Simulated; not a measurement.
**BiTe: geometry relaxation (part 1 of 3)**

The run: geometry relaxation of BiTe (12 atoms in the cell). Method and program: DFT PBE, scalar-relativistic, plane waves, PAW, no spin polarisation.

The structure derives from an entry of the Crystallography Open Database. Figures and captions count atoms from 1; the log counts them from 0 in places.

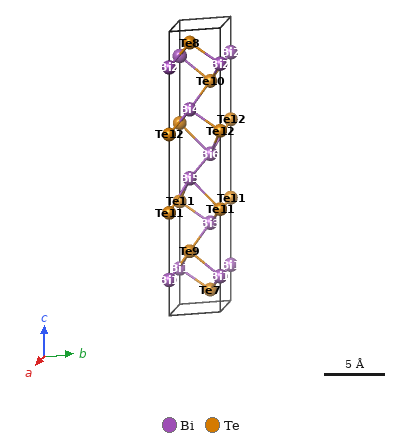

Figure 1. The input geometry (ball-and-stick view of the cell of the calculation, seen slightly off an axis; atoms are numbered from 1 in the order of the input). An atom can appear more than once, as a periodic image. Near neighbours in the periodic cell (some may lie outside the picture): Bi has 6 Te at 3.10 to 3.30 Å; Bi has 3 Bi at 3.09 Å and 3 Te at 3.62 Å; Te has 3 Bi at 3.10 Å; Te has 6 Bi at 3.11 to 3.62 Å.

**Input**
```yaml
crystal:
  lattice:
    - [4.5061973397, 0.0, 0.0]
    - [-2.2530986698, 3.9024813706, 0.0]
    - [0.0, 0.0, 24.3058875601]
  atoms:
    - { symbol: Bi, position: [0.0, 0.0, 0.1257668655] }
    - { symbol: Bi, position: [0.0, 0.0, 0.8742331345] }
    - { symbol: Bi, position: [0.3333333333, 0.6666666667, 0.291633309] }
    - { symbol: Bi, position: [0.6666666667, 0.3333333333, 0.708366691] }
    - { symbol: Bi, position: [0.6666666667, 0.3333333333, 0.4657042119] }
    - { symbol: Bi, position: [0.3333333333, 0.6666666667, 0.5342957881] }
    - { symbol: Te, position: [0.3333333333, 0.6666666667, 0.0562519498] }
    - { symbol: Te, position: [0.6666666667, 0.3333333333, 0.9437480502] }
    - { symbol: Te, position: [0.6666666667, 0.3333333333, 0.2090868345] }
    - { symbol: Te, position: [0.3333333333, 0.6666666667, 0.7909131655] }
    - { symbol: Te, position: [0.0, 0.0, 0.3619820733] }
    - { symbol: Te, position: [0.0, 0.0, 0.6380179267] }
basis:
  ecutwfc: 420
kpoints:
  mp_grid: { grid: [9, 9, 2] }
hamiltonian:
  xc: pbe
scf:
  occupations: { method: gaussian, width: 0.01 }
output:
  forces: true
  stress: true
  eigenvalues: true
  write_density: true
  write_potential: true
  elf: true
  volumetric_format: npy
relax:
  adjacent_minimum: "off"
  f_tol: 0.005
  max_steps: 80
  cell: { stress_tol: 0.05 }
```

Command:
```bash
dft run input.yaml --threads 8 --pin off --max-ram 22528MiB --backend cpu --events-out ev --progress --plain --runs-dir out
```

**Output**
```
Engine: dft, x86_64-unknown-linux-gnu
Pseudopotentials: kind: paw
Pseudopotential: Bi, paw, valence charge 15, recommended cutoff 420 eV (normal), Bi.paw
Pseudopotential: Te, paw, valence charge 16, recommended cutoff 420 eV (normal), Te.paw
Functional definition: PBE
  parameter kappa = 0.804
  parameter beta = 0.06672455060314922
  exchange = pbe_x(kappa = kappa, mu = beta*pi^2/3)
  correlation = pbe_c(beta = beta)
Crystal: 12 atoms, lattice volume = 427.428 Å³
Basis set: ecut = 420 eV, 8367 PW (Γ), exchange–correlation on 64×64×360 points (8 copies of the dense FFT grid, shifted against one another)
Bands: 112, of which v1, the nominal top of the filled ones, is band 93 counted from 1 (92 counted from 0)
Symmetry: 12 space group operations
Space group: P-3m1 (ITA 164), of the structure as read, at distance tolerance 7.5e-5 Å
k-points: 24 of 162
Non-local potential: Bi, projectors of the file, l = 0: 2, l = 1: 2, l = 2: 2, l = 3: 2
Non-local potential: Te, projectors of the file, l = 0: 2, l = 1: 2, l = 2: 2, l = 3: 2
PAW form: soft (Blöchl's): semilocal exchange-correlation on the pseudo side does not see the compensation charge
PAW one-centre angular grid: Bi, 590 points (default); XC on 64 Gauss nodes
PAW one-centre angular grid: Te, 590 points (default); XC on 64 Gauss nodes
Initial density: superposition of atomic densities (neutral atoms: chi_scale 0, normalization atom), corrected by the library's trained network
Initial wavefunctions: pseudopotential atomic-orbital guess
Functional: x = pbe(κ = 0.804, μ = 0.2195149727645171), c = pbe(β = 0.06672455060314922)
SCF iter   1: F=—  HF=-116261.457365 eV  |F-HF|=—  |Δ(HF+E_count)|=         —  Δρ=1.35e-3  dr2=2.23e-1  ethr=1.77e-3  ⟨swp⟩=6.9  Hψ=10853  notcnv=0  defer=16
preconditioner: auto → Resta (q_TF=auto, 2.375 Å⁻¹)  ε∞=4.2  [insulator: Δε(μ)=0.121 eV  Ē_g=8.220 eV  σ=0.010 eV  W_gap=1.00  n_scr=96 (ndim 8)  ℏωp=14.6 eV  f_vac=0.020  D(μ)=0.00/eV (n_scr^D=0)  ε∞_Penn≈4.2]
SCF iter   2: F=—  HF=-116261.481060 eV  |F-HF|=—  |Δ(HF+E_count)|=   2.37e-2  Δρ=2.45e-3  dr2=1.18e0  ethr=1.20e-4  ⟨swp⟩=2.9  Hψ=3376  notcnv=0  defer=315
preconditioner: auto → LDOS  [insulator: Δε(μ)=0.045 eV  Ē_g=8.227 eV  σ=0.010 eV  W_gap=0.84  n_scr=96 (ndim 8)  ℏωp=14.6 eV  f_vac=0.019  D(μ)=2.66/eV (n_scr^D=8)  ε∞_Penn≈4.1  β→1.0]
SCF iter   3: F=—  HF=-116261.444220 eV  |F-HF|=—  |Δ(HF+E_count)|=   3.68e-2  Δρ=1.16e-3  dr2=5.71e-2  ethr=1.20e-4  ⟨swp⟩=3.5  Hψ=3049  notcnv=0  defer=315
SCF iter   4: F=—  HF=-116261.439752 eV  |F-HF|=—  |Δ(HF+E_count)|=   4.47e-3  Δρ=3.39e-4  dr2=6.22e-3  ethr=3.07e-5  ⟨swp⟩=2.8  Hψ=3027  notcnv=0  defer=315
SCF iter   5: F=—  HF=-116261.439460 eV  |F-HF|=—  |Δ(HF+E_count)|=   2.92e-4  Δρ=2.37e-4  dr2=2.68e-3  ethr=3.35e-6  ⟨swp⟩=2.4  Hψ=2996  notcnv=0  defer=315
SCF iter   6: F=—  HF=-116261.439239 eV  |F-HF|=—  |Δ(HF+E_count)|=   2.21e-4  Δρ=7.97e-5  dr2=2.06e-4  ethr=1.44e-6  ⟨swp⟩=2.0  Hψ=2622  notcnv=0  defer=315
SCF iter   7: F=—  HF=-116261.439209 eV  |F-HF|=—  |Δ(HF+E_count)|=   2.99e-5  Δρ=2.40e-5  dr2=1.76e-5  ethr=1.11e-7  ⟨swp⟩=2.0  Hψ=2843  notcnv=0  defer=315
SCF iter   8: F=—  HF=-116261.439423 eV  |F-HF|=—  |Δ(HF+E_count)|=   2.15e-4  Δρ=7.90e-6  dr2=7.96e-7  ethr=9.49e-9  ⟨swp⟩=1.9  Hψ=3483  notcnv=0  defer=315
SCF iter   9: F=-116261.439424 eV  HF=-116261.439424 eV  |F-HF|=2.20e-8  |Δ(HF+E_count)|=   9.74e-8  Δρ=2.81e-6  dr2=2.40e-8  ethr=5.38e-11  ⟨swp⟩=16.2  Hψ=25481  notcnv=0
SCF 1 converged in 9 iterations: F = -116261.439424 eV  dr2 = 2.40e-8
  greatest PAW one-centre occupation: 0.998 electrons in one spin orbital (limit 2), on the Te atom at site 7 (counted from 0), in its partial waves of l = 2
relax step   1: F+E_penalty+E_count = -116261.43942355 eV  Δ(F+E_penalty+E_count) = +0.000e0 eV  max|allowed force component| = 5.982e-2 eV/Å  Δτ_max = 0.0000 Å  P = +0.090 GPa  Ω = 427.428 Å³  (9 SCF iters, dr2 threshold 1.00e-7 eV, accepted)
Crystal: 12 atoms, lattice volume = 429.003 Å³
Basis set: ecut = 420 eV, 8429 PW (Γ), exchange–correlation on 64×64×360 points (8 copies of the dense FFT grid, shifted against one another)
Initial density: handed on by an earlier stage of this run
Initial wavefunctions: those handed on with the density
iter 1 solved again at ethr=8.23e-7 eV; its pass at ethr=3.10e-3 eV (dr2=1.53e-3 eV) is discarded
SCF iter   1: F=—  HF=-116261.450523 eV  |F-HF|=—  |Δ(HF+E_count)|=         —  Δρ=4.68e-4  dr2=1.46e-3  ethr=8.23e-7  ⟨swp⟩=4.0  Hψ=15243  notcnv=0
preconditioner: auto → Resta (q_TF=auto, 2.374 Å⁻¹)  ε∞=4.1  [insulator: Δε(μ)=0.064 eV  Ē_g=8.217 eV  σ=0.010 eV  W_gap=1.00  n_scr=96 (ndim 8)  ℏωp=14.6 eV  f_vac=0.020  D(μ)=0.00/eV (n_scr^D=0)  ε∞_Penn≈4.1]
SCF iter   2: F=—  HF=-116261.450565 eV  |F-HF|=—  |Δ(HF+E_count)|=   4.19e-5  Δρ=2.93e-4  dr2=2.94e-3  ethr=7.85e-7  ⟨swp⟩=2.1  Hψ=2787  notcnv=0
SCF iter   3: F=—  HF=-116261.450679 eV  |F-HF|=—  |Δ(HF+E_count)|=   1.14e-4  Δρ=2.48e-4  dr2=5.45e-3  ethr=7.85e-7  ⟨swp⟩=2.7  Hψ=3222  notcnv=0
SCF iter   4: F=—  HF=-116261.450493 eV  |F-HF|=—  |Δ(HF+E_count)|=   1.86e-4  Δρ=1.15e-4  dr2=6.85e-5  ethr=7.85e-7  ⟨swp⟩=1.8  Hψ=2720  notcnv=0
SCF iter   5: F=—  HF=-116261.450716 eV  |F-HF|=—  |Δ(HF+E_count)|=   2.23e-4  Δρ=3.34e-5  dr2=6.52e-6  ethr=3.68e-8  ⟨swp⟩=2.0  Hψ=3299  notcnv=0
SCF iter   6: F=—  HF=-116261.450717 eV  |F-HF|=—  |Δ(HF+E_count)|=   1.95e-6  Δρ=1.74e-5  dr2=1.07e-6  ethr=3.50e-9  ⟨swp⟩=2.0  Hψ=3360  notcnv=0
SCF iter   7: F=-116261.450718 eV  HF=-116261.450718 eV  |F-HF|=6.72e-8  |Δ(HF+E_count)|=   9.28e-7  Δρ=3.30e-6  dr2=5.65e-8  ethr=1.95e-10  ⟨swp⟩=12.4  Hψ=21622  notcnv=0
SCF 2 converged in 7 iterations: F = -116261.450718 eV  dr2 = 5.65e-8
relax step   2: F+E_penalty+E_count = -116261.45071846 eV  Δ(F+E_penalty+E_count) = -1.129e-2 eV  max|allowed force component| = 6.529e-2 eV/Å  Δτ_max = 0.0183 Å  P = +0.052 GPa  Ω = 429.003 Å³  energy of the carried Pulay correction = -2.616e-4 eV  (7 SCF iters, dr2 threshold 3.63e-7 eV, accepted)
Crystal: 12 atoms, lattice volume = 434.328 Å³
Basis set: ecut = 420 eV, 8525 PW (Γ), exchange–correlation on 64×64×360 points (8 copies of the dense FFT grid, shifted against one another)
iter 1 solved again at ethr=3.06e-5 eV; its pass at ethr=3.10e-3 eV (dr2=5.70e-2 eV) is discarded
SCF iter   1: F=—  HF=-116261.451980 eV  |F-HF|=—  |Δ(HF+E_count)|=         —  Δρ=2.01e-3  dr2=5.83e-2  ethr=3.06e-5  ⟨swp⟩=4.2  Hψ=13924  notcnv=0
preconditioner: auto → LDOS  [insulator: Δε(μ)=0.046 eV  Ē_g=8.231 eV  σ=0.010 eV  W_gap=0.84  n_scr=96 (ndim 8)  ℏωp=14.5 eV  f_vac=0.025  D(μ)=2.70/eV (n_scr^D=8)  ε∞_Penn≈4.1  β→1.0]
SCF iter   2: F=—  HF=-116261.456695 eV  |F-HF|=—  |Δ(HF+E_count)|=   4.72e-3  Δρ=1.31e-3  dr2=9.95e-2  ethr=3.06e-5  ⟨swp⟩=4.2  Hψ=5572  notcnv=0
SCF iter   3: F=—  HF=-116261.452785 eV  |F-HF|=—  |Δ(HF+E_count)|=   3.91e-3  Δρ=6.89e-4  dr2=3.72e-2  ethr=3.06e-5  ⟨swp⟩=4.1  Hψ=5558  notcnv=0
SCF iter   4: F=—  HF=-116261.450241 eV  |F-HF|=—  |Δ(HF+E_count)|=   2.54e-3  Δρ=2.50e-4  dr2=3.58e-3  ethr=2.00e-5  ⟨swp⟩=3.1  Hψ=3407  notcnv=0  defer=27
SCF iter   5: F=—  HF=-116261.450046 eV  |F-HF|=—  |Δ(HF+E_count)|=   1.95e-4  Δρ=5.94e-5  dr2=9.31e-5  ethr=1.93e-6  ⟨swp⟩=1.1  Hψ=2686  notcnv=0  defer=32
SCF iter   6: F=—  HF=-116261.450263 eV  |F-HF|=—  |Δ(HF+E_count)|=   2.18e-4  Δρ=1.84e-5  dr2=3.15e-6  ethr=5.00e-8  ⟨swp⟩=2.0  Hψ=3126  notcnv=0  defer=32
SCF iter   7: F=—  HF=-116261.450264 eV  |F-HF|=—  |Δ(HF+E_count)|=   5.31e-7  Δρ=6.81e-6  dr2=3.37e-7  ethr=1.69e-9  ⟨swp⟩=2.0  Hψ=4473  notcnv=0  defer=32
SCF iter   8: F=-116261.450264 eV  HF=-116261.450264 eV  |F-HF|=4.27e-8  |Δ(HF+E_count)|=   8.57e-8  Δρ=2.13e-6  dr2=6.91e-8  ethr=1.43e-10  ⟨swp⟩=12.8  Hψ=20687  notcnv=0
SCF 3 converged in 8 iterations: F = -116261.450264 eV  dr2 = 6.91e-8
  greatest PAW one-centre occupation: 0.998 electrons in one spin orbital (limit 2), on the Te atom at site 11 (counted from 0), in its partial waves of l = 2
relax step   3: F+E_penalty+E_count = -116261.45026402 eV  Δ(F+E_penalty+E_count) = +4.544e-4 eV  max|allowed force component| = 1.902e-1 eV/Å  Δτ_max = 0.1193 Å  P = +0.328 GPa  Ω = 434.328 Å³  energy of the carried Pulay correction = -1.138e-3 eV  (8 SCF iters, dr2 threshold 2.66e-7 eV, accepted)
Crystal: 12 atoms, lattice volume = 435.598 Å³
Basis set: ecut = 420 eV, 8537 PW (Γ), exchange–correlation on 64×64×360 points (8 copies of the dense FFT grid, shifted against one another)
iter 1 solved again at ethr=3.65e-6 eV; its pass at ethr=3.10e-3 eV (dr2=6.79e-3 eV) is discarded
SCF iter   1: F=—  HF=-116261.460841 eV  |F-HF|=—  |Δ(HF+E_count)|=         —  Δρ=5.80e-4  dr2=6.61e-3  ethr=3.65e-6  ⟨swp⟩=4.2  Hψ=13725  notcnv=0
preconditioner: auto → LDOS  [insulator: Δε(μ)=0.013 eV  Ē_g=8.200 eV  σ=0.010 eV  W_gap=0.55  n_scr=96 (ndim 8)  ℏωp=14.5 eV  f_vac=0.025  D(μ)=2.00/eV (n_scr^D=6)  ε∞_Penn≈4.1  β→1.0]
SCF iter   2: F=—  HF=-116261.462714 eV  |F-HF|=—  |Δ(HF+E_count)|=   1.87e-3  Δρ=7.50e-4  dr2=2.70e-2  ethr=3.55e-6  ⟨swp⟩=4.1  Hψ=5976  notcnv=0  recentre
SCF iter   3: F=—  HF=-116261.460138 eV  |F-HF|=—  |Δ(HF+E_count)|=   2.58e-3  Δρ=2.44e-4  dr2=1.31e-3  ethr=3.55e-6  ⟨swp⟩=4.0  Hψ=5071  notcnv=0
SCF iter   4: F=—  HF=-116261.460014 eV  |F-HF|=—  |Δ(HF+E_count)|=   1.24e-4  Δρ=9.74e-5  dr2=3.93e-4  ethr=7.04e-7  ⟨swp⟩=2.1  Hψ=3158  notcnv=0
SCF iter   5: F=—  HF=-116261.460187 eV  |F-HF|=—  |Δ(HF+E_count)|=   1.73e-4  Δρ=2.35e-5  dr2=4.45e-6  ethr=2.11e-7  ⟨swp⟩=1.5  Hψ=2795  notcnv=0
SCF iter   6: F=-116261.460188 eV  HF=-116261.460188 eV  |F-HF|=5.19e-7  |Δ(HF+E_count)|=   1.08e-6  Δρ=7.99e-6  dr2=8.02e-7  ethr=6.45e-10  ⟨swp⟩=14.2  Hψ=23353  notcnv=0
SCF 4 converged in 6 iterations: F = -116261.460188 eV  dr2 = 8.02e-7
relax step   4: F+E_penalty+E_count = -116261.46018798 eV  Δ(F+E_penalty+E_count) = -9.924e-3 eV  max|allowed force component| = 2.194e-2 eV/Å  Δτ_max = 0.0353 Å  P = -0.013 GPa  Ω = 435.598 Å³  energy of the carried Pulay correction = -1.346e-3 eV  (6 SCF iters, dr2 threshold 1.20e-6 eV, accepted)
Crystal: 12 atoms, lattice volume = 435.397 Å³
iter 1 solved again at ethr=2.64e-7 eV; its pass at ethr=3.10e-3 eV (dr2=4.91e-4 eV) is discarded
SCF iter   1: F=—  HF=-116261.460267 eV  |F-HF|=—  |Δ(HF+E_count)|=         —  Δρ=9.16e-5  dr2=4.74e-4  ethr=2.64e-7  ⟨swp⟩=3.9  Hψ=10571  notcnv=0
preconditioner: auto → LDOS  [insulator: Δε(μ)=0.019 eV  Ē_g=8.200 eV  σ=0.010 eV  W_gap=0.76  n_scr=96 (ndim 8)  ℏωp=14.5 eV  f_vac=0.025  D(μ)=1.31/eV (n_scr^D=4)  ε∞_Penn≈4.1  β→1.0]
SCF iter   2: F=—  HF=-116261.460404 eV  |F-HF|=—  |Δ(HF+E_count)|=   1.37e-4  Δρ=1.56e-4  dr2=2.33e-3  ethr=2.55e-7  ⟨swp⟩=3.1  Hψ=3788  notcnv=0  recentre
SCF iter   3: F=—  HF=-116261.460257 eV  |F-HF|=—  |Δ(HF+E_count)|=   1.46e-4  Δρ=4.50e-5  dr2=1.12e-4  ethr=2.55e-7  ⟨swp⟩=2.9  Hψ=4723  notcnv=0
SCF iter   4: F=—  HF=-116261.460243 eV  |F-HF|=—  |Δ(HF+E_count)|=   1.44e-5  Δρ=1.45e-5  dr2=2.77e-6  ethr=6.02e-8  ⟨swp⟩=1.6  Hψ=2893  notcnv=0
SCF iter   5: F=—  HF=-116261.460440 eV  |F-HF|=—  |Δ(HF+E_count)|=   1.97e-4  Δρ=4.41e-6  dr2=1.71e-7  ethr=1.49e-9  ⟨swp⟩=2.0  Hψ=3045  notcnv=0
SCF iter   6: F=—  HF=-116261.460440 eV  |F-HF|=—  |Δ(HF+E_count)|=   2.43e-8  Δρ=1.67e-6  dr2=3.58e-8  ethr=1.62e-11  ⟨swp⟩=11.7  Hψ=19270  notcnv=0
SCF iter   7: F=-116261.460440 eV  HF=-116261.460440 eV  |F-HF|=3.01e-9  |Δ(HF+E_count)|=   1.41e-9  Δρ=5.99e-7  dr2=4.61e-9  ethr=1.62e-11  ⟨swp⟩=8.1  Hψ=15580  notcnv=0
SCF 5 converged in 7 iterations: F = -116261.460440 eV  dr2 = 4.61e-9
relax step   5: F+E_penalty+E_count = -116261.46043958 eV  Δ(F+E_penalty+E_count) = -2.516e-4 eV  max|allowed force component| = 8.625e-3 eV/Å  Δτ_max = 0.0036 Å  P = -0.012 GPa  Ω = 435.397 Å³  energy of the carried Pulay correction = -1.313e-3 eV  (7 SCF iters, dr2 threshold 3.01e-8 eV, accepted)
Crystal: 12 atoms, lattice volume = 435.465 Å³
iter 1 solved again at ethr=4.63e-8 eV; its pass at ethr=3.10e-3 eV (dr2=8.61e-5 eV) is discarded
SCF iter   1: F=—  HF=-116261.460266 eV  |F-HF|=—  |Δ(HF+E_count)|=         —  Δρ=1.01e-4  dr2=8.94e-5  ethr=4.63e-8  ⟨swp⟩=3.8  Hψ=10811  notcnv=0
preconditioner: auto → LDOS  [insulator: Δε(μ)=0.014 eV  Ē_g=8.201 eV  σ=0.010 eV  W_gap=0.60  n_scr=96 (ndim 8)  ℏωp=14.5 eV  f_vac=0.025  D(μ)=1.83/eV (n_scr^D=6)  ε∞_Penn≈4.1  β→1.0]
SCF iter   2: F=—  HF=-116261.460261 eV  |F-HF|=—  |Δ(HF+E_count)|=   5.54e-6  Δρ=5.67e-5  dr2=1.98e-4  ethr=4.63e-8  ⟨swp⟩=2.0  Hψ=4681  notcnv=0
SCF iter   3: F=—  HF=-116261.460265 eV  |F-HF|=—  |Δ(HF+E_count)|=   4.75e-6  Δρ=5.71e-5  dr2=2.32e-4  ethr=4.63e-8  ⟨swp⟩=2.0  Hψ=4681  notcnv=0
SCF iter   4: F=—  HF=-116261.460259 eV  |F-HF|=—  |Δ(HF+E_count)|=   6.84e-6  Δρ=1.91e-5  dr2=2.72e-5  ethr=4.63e-8  ⟨swp⟩=1.7  Hψ=2853  notcnv=0
SCF iter   5: F=—  HF=-116261.460260 eV  |F-HF|=—  |Δ(HF+E_count)|=   1.60e-6  Δρ=4.19e-6  dr2=8.08e-7  ethr=1.46e-8  ⟨swp⟩=1.0  Hψ=2688  notcnv=0
SCF iter   6: F=—  HF=-116261.460472 eV  |F-HF|=—  |Δ(HF+E_count)|=   2.11e-4  Δρ=1.13e-6  dr2=3.72e-8  ethr=4.34e-10  ⟨swp⟩=2.0  Hψ=3157  notcnv=0
SCF iter   7: F=-116261.460472 eV  HF=-116261.460472 eV  |F-HF|=5.82e-11  |Δ(HF+E_count)|=   3.23e-9  Δρ=4.77e-7  dr2=8.72e-10  ethr=2.50e-12  ⟨swp⟩=8.7  Hψ=17981  notcnv=0
SCF 6 converged in 7 iterations: F = -116261.460472 eV  dr2 = 8.72e-10
```

Time and hardware: a run of the PBE cell relaxation behind this (12 atoms in its input) took 1.8 min of wall time on 8 threads of Intel Xeon Platinum 8259CL (Skylake/Cascade Lake), with a peak memory of 2.6 GiB. The host was shared, and the program was a development build.
